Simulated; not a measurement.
**GaPHCl (triplet): PBE, r2SCAN, PBE0, B3LYP, BHLYP, wB97M-V over vertical spin and charge gaps, cc-pVDZ**

Aim: run GaPHCl (triplet) with these functionals over vertical spin and charge gaps, and hold them against the top wave-function level at the same points.

The runs use an electronic-structure code, Gaussian basis; cc-pVDZ, all electrons in the functionals.

The runs, in order: PBE, r2SCAN, PBE0, B3LYP, BHLYP, wB97M-V, at charge 0, triplet; charge 0, singlet; charge 0, quintet; charge 1, doublet; charge 1, quartet (not every functional at every point).

4 further runs of the same task are left out: 1 for a known fault of the program, 3 set aside as unsound or not needed. Runs told in other sessions of the task aren't counted.

## (1) The geometry

The geometry is a PBE0/def2-TZVP stationary point (not a proven minimum). No spin-orbit coupling is included. The filled d shell of Ga may be among the frozen orbitals whatever the setting's name suggests.

4 atoms, charge 0, spin multiplicity 3.

Atoms are counted from 1 here; the program's logs count them from 0.

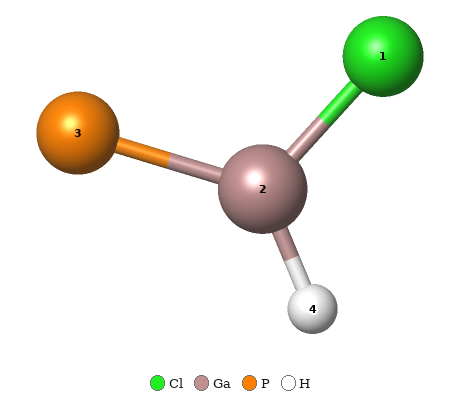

The geometry (chlorine green, gallium pink, phosphorus orange, hydrogen white); atoms are numbered from 1 in the order of the file.

No dispersion term is added; wB97M-V holds VV10 nonlocal correlation. B3LYP takes the VWN-RPA correlation.

The geometry shown and the zero of energy belong to the point charge 0, triplet. The yardstick, UCCSDT(Q), and other wave-function levels (R restricted, U unrestricted, valence and pair active spaces) come from earlier runs.

## (2) PBE, charge 0, triplet

Input file in.yaml:

```yaml
crystal:
  periodic: [false, false, false]
  atoms:
    - {symbol: Cl, position_ang: [0.000000, -0.627156, 1.777412]}
    - {symbol: Ga, position_ang: [0.000000, 0.566923, -0.017738]}
    - {symbol: P, position_ang: [0.000000, -0.627024, -2.001300]}
    - {symbol: H, position_ang: [0.000000, 2.111491, 0.208287]}
basis:
  gaussian: {orbitals: cc-pVDZ}
magnetization: {spin_polarized: true, initial_magnetization: 2}
hamiltonian: {xc: {name: PBE}}
output: {orbitals: {seedname: orbitals}}
```

Launch:

```console
dft run in.yaml --threads 1 --pin off --events-out ev --progress --plain --max-ram 2560MiB --backend cpu
```

Standard output (excerpt; [...] marks lines left out):

```text
Functional definition: PBE
  name "PBE"
  cite "Perdew, Burke & Ernzerhof, Phys. Rev. Lett. 77, 3865 (1996) doi:10.1103/PhysRevLett.77.3865"
  parent pbe
[...]
753 factors; integrals over basis functions are off by at most 8.4e-4 eV
[...]
mean field -74187.40533397 eV, -2726.3368599940 hartree, gradient 4.0e-5 eV, S^2 2.005183; 3 other end points of the search recorded, 0 dependent functions left out
reference -74187.40537032 eV, -2726.3368613300 hartree; 33, 31 occupied and 35, 37 virtual orbitals, 753 factors
Total energy: -74187.40537032 eV, -2726.3368613300 hartree
```

It took 3.6 s on 1 thread of AMD EPYC 7R13, shared host.

From the report: ⟨S²⟩ of the determinant 2.005 (pure triplet: 2.00).

## (3) PBE, charge 0, singlet

in.yaml, as its differences from that of step 2:

```diff
@@ -9,3 +9,3 @@
   gaussian: {orbitals: cc-pVDZ}
-magnetization: {spin_polarized: true, initial_magnetization: 2}
+magnetization: {spin_polarized: true, initial_magnetization: 0}
 hamiltonian: {xc: {name: PBE}}
```

Launched as before.

Standard output (excerpt; [...] marks lines left out):

```text
Functional definition: PBE
  name "PBE"
  cite "Perdew, Burke & Ernzerhof, Phys. Rev. Lett. 77, 3865 (1996) doi:10.1103/PhysRevLett.77.3865"
  parent pbe
[...]
753 factors; integrals over basis functions are off by at most 8.4e-4 eV
[...]
mean field -74187.09871653 eV, -2726.3255920109 hartree, gradient 6.2e-6 eV, S^2 0.979664; 14 other end points of the search recorded, 0 dependent functions left out
reference -74187.09875224 eV, -2726.3255933232 hartree; 32, 32 occupied and 36, 36 virtual orbitals, 753 factors
Total energy: -74187.09875224 eV, -2726.3255933232 hartree
```

It took 19 s on 1 thread of AMD EPYC 7R13, shared host.

From the report: ⟨S²⟩ of the determinant 0.980 (pure singlet: 0.00). The determinant of PBE (⟨S²⟩ 0.98) is far from a pure spin state, so its energy mixes those of several spin states; that is harmless only where they are near-degenerate.

From charge 0, triplet: +29.6 kJ/mol.

## (4) PBE, charge 0, quintet

in.yaml, as its differences from that of step 3:

```diff
@@ -9,3 +9,3 @@
   gaussian: {orbitals: cc-pVDZ}
-magnetization: {spin_polarized: true, initial_magnetization: 0}
+magnetization: {spin_polarized: true, initial_magnetization: 4}
 hamiltonian: {xc: {name: PBE}}
```

The command is unchanged.

Standard output (excerpt; [...] marks lines left out):

```text
Functional definition: PBE
  name "PBE"
  cite "Perdew, Burke & Ernzerhof, Phys. Rev. Lett. 77, 3865 (1996) doi:10.1103/PhysRevLett.77.3865"
  parent pbe
[...]
753 factors; integrals over basis functions are off by at most 8.4e-4 eV
[...]
mean field -74183.26722631 eV, -2726.1847873422 hartree, gradient 1.9e-5 eV, S^2 6.003279; 11 other end points of the search recorded, 0 dependent functions left out
reference -74183.26726530 eV, -2726.1847887753 hartree; 34, 30 occupied and 34, 38 virtual orbitals, 753 factors
Total energy: -74183.26726530 eV, -2726.1847887753 hartree
```

It took 11 s on 1 thread of AMD EPYC 7R13, shared host.

From the report: ⟨S²⟩ of the determinant 6.003 (pure quintet: 6.00).

From charge 0, triplet: +399.3 kJ/mol.

## (5) PBE, charge 1, doublet

in.yaml, as its differences from that of step 4:

```diff
@@ -9,3 +9,4 @@
   gaussian: {orbitals: cc-pVDZ}
-magnetization: {spin_polarized: true, initial_magnetization: 4}
+total_charge: 1
+magnetization: {spin_polarized: true, initial_magnetization: 1}
 hamiltonian: {xc: {name: PBE}}
```

Same command.

Standard output (excerpt; [...] marks lines left out):

```text
Functional definition: PBE
  name "PBE"
  cite "Perdew, Burke & Ernzerhof, Phys. Rev. Lett. 77, 3865 (1996) doi:10.1103/PhysRevLett.77.3865"
  parent pbe
[...]
752 factors; integrals over basis functions are off by at most 8.4e-4 eV
[...]
mean field -74177.91338142 eV, -2725.9880371716 hartree, gradient 2.7e-6 eV, S^2 1.315893; 16 other end points of the search recorded, 0 dependent functions left out
reference -74177.91341665 eV, -2725.9880384663 hartree; 32, 31 occupied and 36, 37 virtual orbitals, 752 factors
Total energy: -74177.91341665 eV, -2725.9880384663 hartree
```

Wall time 25 s (1 thread of AMD EPYC 7R13, shared host).

From the report: ⟨S²⟩ of the determinant 1.316 (pure doublet: 0.75). The determinant of PBE (⟨S²⟩ 1.32) is far from a pure spin state, so its energy mixes those of several spin states; that is harmless only where they are near-degenerate.

From charge 0, triplet: +915.8 kJ/mol.

## (6) PBE, charge 1, quartet

in.yaml, as its differences from that of step 5:

```diff
@@ -10,3 +10,3 @@
 total_charge: 1
-magnetization: {spin_polarized: true, initial_magnetization: 1}
+magnetization: {spin_polarized: true, initial_magnetization: 3}
 hamiltonian: {xc: {name: PBE}}
```

Launched as before.

Standard output (excerpt; [...] marks lines left out):

```text
Functional definition: PBE
  name "PBE"
  cite "Perdew, Burke & Ernzerhof, Phys. Rev. Lett. 77, 3865 (1996) doi:10.1103/PhysRevLett.77.3865"
  parent pbe
[...]
752 factors; integrals over basis functions are off by at most 8.4e-4 eV
[...]
mean field -74178.02635335 eV, -2725.9921888136 hartree, gradient 8.1e-5 eV, S^2 3.754959; 4 other end points of the search recorded, 0 dependent functions left out
reference -74178.02638932 eV, -2725.9921901353 hartree; 33, 30 occupied and 35, 38 virtual orbitals, 752 factors
Total energy: -74178.02638932 eV, -2725.9921901353 hartree
```

It took 5.5 s on 1 thread of AMD EPYC 7R13, shared host.

From the report: ⟨S²⟩ of the determinant 3.755 (pure quartet: 3.75).

From charge 0, triplet: +904.9 kJ/mol.

## (7) r2SCAN, charge 0, triplet

in.yaml, as its differences from that of step 6:

```diff
@@ -9,5 +9,3 @@
   gaussian: {orbitals: cc-pVDZ}
-total_charge: 1
-magnetization: {spin_polarized: true, initial_magnetization: 3}
-hamiltonian: {xc: {name: PBE}}
-output: {orbitals: {seedname: orbitals}}
+magnetization: {spin_polarized: true, initial_magnetization: 2}
+hamiltonian: {xc: {name: r2SCAN}}
```

Same command.

Standard output (excerpt; [...] marks lines left out):

```text
Functional definition: r2SCAN
  name "r2SCAN"
  cite "Furness, Kaplan, Ning, Perdew & Sun, J. Phys. Chem. Lett. 11, 8208 (2020) doi:10.1021/acs.jpclett.0c02405"
  cite "Furness, Kaplan, Ning, Perdew & Sun, J. Phys. Chem. Lett. 11, 9248 (2020) doi:10.1021/acs.jpclett.0c03077"
  parent r2scan
[...]
753 factors; integrals over basis functions are off by at most 8.4e-4 eV
[...]
mean field -74203.06698190 eV, -2726.9124149396 hartree, gradient 7.6e-5 eV, S^2 2.009471; 0 other end points of the search recorded, 0 dependent functions left out
reference -74203.06699364 eV, -2726.9124153708 hartree; 33, 31 occupied and 35, 37 virtual orbitals, 753 factors
Total energy: -74203.06699364 eV, -2726.9124153708 hartree
```

It took 4.3 s on 1 thread of AMD EPYC 7R13, shared host.

From the report: ⟨S²⟩ of the determinant 2.009 (pure triplet: 2.00).

## (8) r2SCAN, charge 0, singlet

in.yaml, as its differences from that of step 7:

```diff
@@ -9,3 +9,3 @@
   gaussian: {orbitals: cc-pVDZ}
-magnetization: {spin_polarized: true, initial_magnetization: 2}
+magnetization: {spin_polarized: true, initial_magnetization: 0}
 hamiltonian: {xc: {name: r2SCAN}}
```

Same command.

Standard output (excerpt; [...] marks lines left out):

```text
Functional definition: r2SCAN
  name "r2SCAN"
  cite "Furness, Kaplan, Ning, Perdew & Sun, J. Phys. Chem. Lett. 11, 8208 (2020) doi:10.1021/acs.jpclett.0c02405"
  cite "Furness, Kaplan, Ning, Perdew & Sun, J. Phys. Chem. Lett. 11, 9248 (2020) doi:10.1021/acs.jpclett.0c03077"
  parent r2scan
[...]
753 factors; integrals over basis functions are off by at most 8.4e-4 eV
[...]
mean field -74202.78133268 eV, -2726.9019175244 hartree, gradient 7.5e-6 eV, S^2 0.994326; 11 other end points of the search recorded, 0 dependent functions left out
reference -74202.78134426 eV, -2726.9019179498 hartree; 32, 32 occupied and 36, 36 virtual orbitals, 753 factors
Total energy: -74202.78134426 eV, -2726.9019179498 hartree
```

Wall time 46 s (1 thread of AMD EPYC 7R13, shared host).

From the report: ⟨S²⟩ of the determinant 0.994 (pure singlet: 0.00). The determinant of r2SCAN (⟨S²⟩ 0.99) is far from a pure spin state, so its energy mixes those of several spin states; that is harmless only where they are near-degenerate.

From charge 0, triplet: +27.6 kJ/mol.

## (9) r2SCAN, charge 0, quintet

in.yaml, as its differences from that of step 8:

```diff
@@ -9,3 +9,3 @@
   gaussian: {orbitals: cc-pVDZ}
-magnetization: {spin_polarized: true, initial_magnetization: 0}
+magnetization: {spin_polarized: true, initial_magnetization: 4}
 hamiltonian: {xc: {name: r2SCAN}}
```

Launched as before.

Standard output (excerpt; [...] marks lines left out):

```text
Functional definition: r2SCAN
  name "r2SCAN"
  cite "Furness, Kaplan, Ning, Perdew & Sun, J. Phys. Chem. Lett. 11, 8208 (2020) doi:10.1021/acs.jpclett.0c02405"
  cite "Furness, Kaplan, Ning, Perdew & Sun, J. Phys. Chem. Lett. 11, 9248 (2020) doi:10.1021/acs.jpclett.0c03077"
  parent r2scan
[...]
753 factors; integrals over basis functions are off by at most 8.4e-4 eV
[...]
mean field -74198.87550283 eV, -2726.7583809246 hartree, gradient 3.5e-5 eV, S^2 6.006222; 11 other end points of the search recorded, 0 dependent functions left out
reference -74198.87551606 eV, -2726.7583814109 hartree; 34, 30 occupied and 34, 38 virtual orbitals, 753 factors
Total energy: -74198.87551606 eV, -2726.7583814109 hartree
```

Wall time 25 s (1 thread of AMD EPYC 7R13, shared host).

From the report: ⟨S²⟩ of the determinant 6.006 (pure quintet: 6.00).

From charge 0, triplet: +404.4 kJ/mol.

## (10) r2SCAN, charge 1, doublet

in.yaml, as its differences from that of step 9:

```diff
@@ -9,3 +9,5 @@
   gaussian: {orbitals: cc-pVDZ}
-magnetization: {spin_polarized: true, initial_magnetization: 4}
+total_charge: 1
+magnetization: {spin_polarized: true, initial_magnetization: 1}
 hamiltonian: {xc: {name: r2SCAN}}
+output: {forces: true}
```

Launched as before.

Standard output:

```text
Functional definition: r2SCAN
  name "r2SCAN"
  cite "Furness, Kaplan, Ning, Perdew & Sun, J. Phys. Chem. Lett. 11, 8208 (2020) doi:10.1021/acs.jpclett.0c02405"
  cite "Furness, Kaplan, Ning, Perdew & Sun, J. Phys. Chem. Lett. 11, 9248 (2020) doi:10.1021/acs.jpclett.0c03077"
  parent r2scan
  parameter k0 = 0.174
  parameter k1 = 0.065
  parameter a1 = 4.9479
  exchange = r2scan_x(k0 = k0, k1 = k1, a1 = a1)
  correlation = r2scan_c
752 factors; integrals over basis functions are off by at most 8.4e-4 eV
mean field evaluation 1: about -74188.7569 eV, gradient 2.4e1 eV
mean field evaluation 2: about -74083.0617 eV, gradient 9.8e1 eV
mean field evaluation 4: about -74171.0498 eV, gradient 4.2e1 eV
mean field evaluation 8: about -74192.7938 eV, gradient 5.9e0 eV
mean field evaluation 16: about -74193.3193 eV, gradient 3.4e-2 eV
mean field evaluation 32: about -74192.5494 eV, gradient 4.0e0 eV
mean field evaluation 64: about -74193.3319 eV, gradient 7.1e-5 eV
mean field evaluation 96: about -74192.2922 eV, gradient 7.3e0 eV
mean field evaluation 128: about -74193.1276 eV, gradient 2.7e-1 eV
mean field evaluation 160: about -74192.2922 eV, gradient 7.3e0 eV
mean field evaluation 192: about -74192.4555 eV, gradient 9.6e-1 eV
mean field -74193.33194428 eV, -2726.5546589056 hartree, gradient 5.1e-6 eV, S^2 1.412919; 14 other end points of the search recorded, 0 dependent functions left out
the calculation of the forces begins
reference -74193.33195607 eV, -2726.5546593390 hartree; 32, 31 occupied and 36, 37 virtual orbitals, 752 factors
Total energy: -74193.33195607 eV, -2726.5546593390 hartree
Atom 0 at     0.000000    -0.627156     1.777412 Å, force    -0.000000    -0.179148    -0.549959 eV/Å
Atom 1 at     0.000000     0.566923    -0.017738 Å, force     0.000000     0.891388     1.337171 eV/Å
Atom 2 at     0.000000    -0.627024    -2.001300 Å, force    -0.000000    -0.519764    -0.447355 eV/Å
Atom 3 at     0.000000     2.111491     0.208287 Å, force    -0.000000    -0.192476    -0.339857 eV/Å
Dipole moment:    -0.000000     0.023024    -0.981187 e Å
```

Run time: 59 s. Hardware: 1 thread of AMD EPYC 7R13, shared host.

From the report: ⟨S²⟩ of the determinant 1.413 (pure doublet: 0.75). The determinant of r2SCAN (⟨S²⟩ 1.41) is far from a pure spin state, so its energy mixes those of several spin states; that is harmless only where they are near-degenerate.

From charge 0, triplet: +939.3 kJ/mol.

## (11) r2SCAN, charge 1, quartet

in.yaml, as its differences from that of step 10:

```diff
@@ -10,4 +10,3 @@
 total_charge: 1
-magnetization: {spin_polarized: true, initial_magnetization: 1}
+magnetization: {spin_polarized: true, initial_magnetization: 3}
 hamiltonian: {xc: {name: r2SCAN}}
-output: {forces: true}
```

Launched as before.

Standard output (excerpt; [...] marks lines left out):

```text
Functional definition: r2SCAN
  name "r2SCAN"
  cite "Furness, Kaplan, Ning, Perdew & Sun, J. Phys. Chem. Lett. 11, 8208 (2020) doi:10.1021/acs.jpclett.0c02405"
  cite "Furness, Kaplan, Ning, Perdew & Sun, J. Phys. Chem. Lett. 11, 9248 (2020) doi:10.1021/acs.jpclett.0c03077"
  parent r2scan
[...]
752 factors; integrals over basis functions are off by at most 8.4e-4 eV
[...]
mean field -74193.50765271 eV, -2726.5611160712 hartree, gradient 2.8e-5 eV, S^2 3.759194; 4 other end points of the search recorded, 0 dependent functions left out
reference -74193.50766458 eV, -2726.5611165077 hartree; 33, 30 occupied and 35, 38 virtual orbitals, 752 factors
Total energy: -74193.50766458 eV, -2726.5611165077 hartree
```

It took 14 s on 1 thread of AMD EPYC 7R13, shared host.

From the report: ⟨S²⟩ of the determinant 3.759 (pure quartet: 3.75).

From charge 0, triplet: +922.3 kJ/mol.

(Part 1 of 3 ends here.)
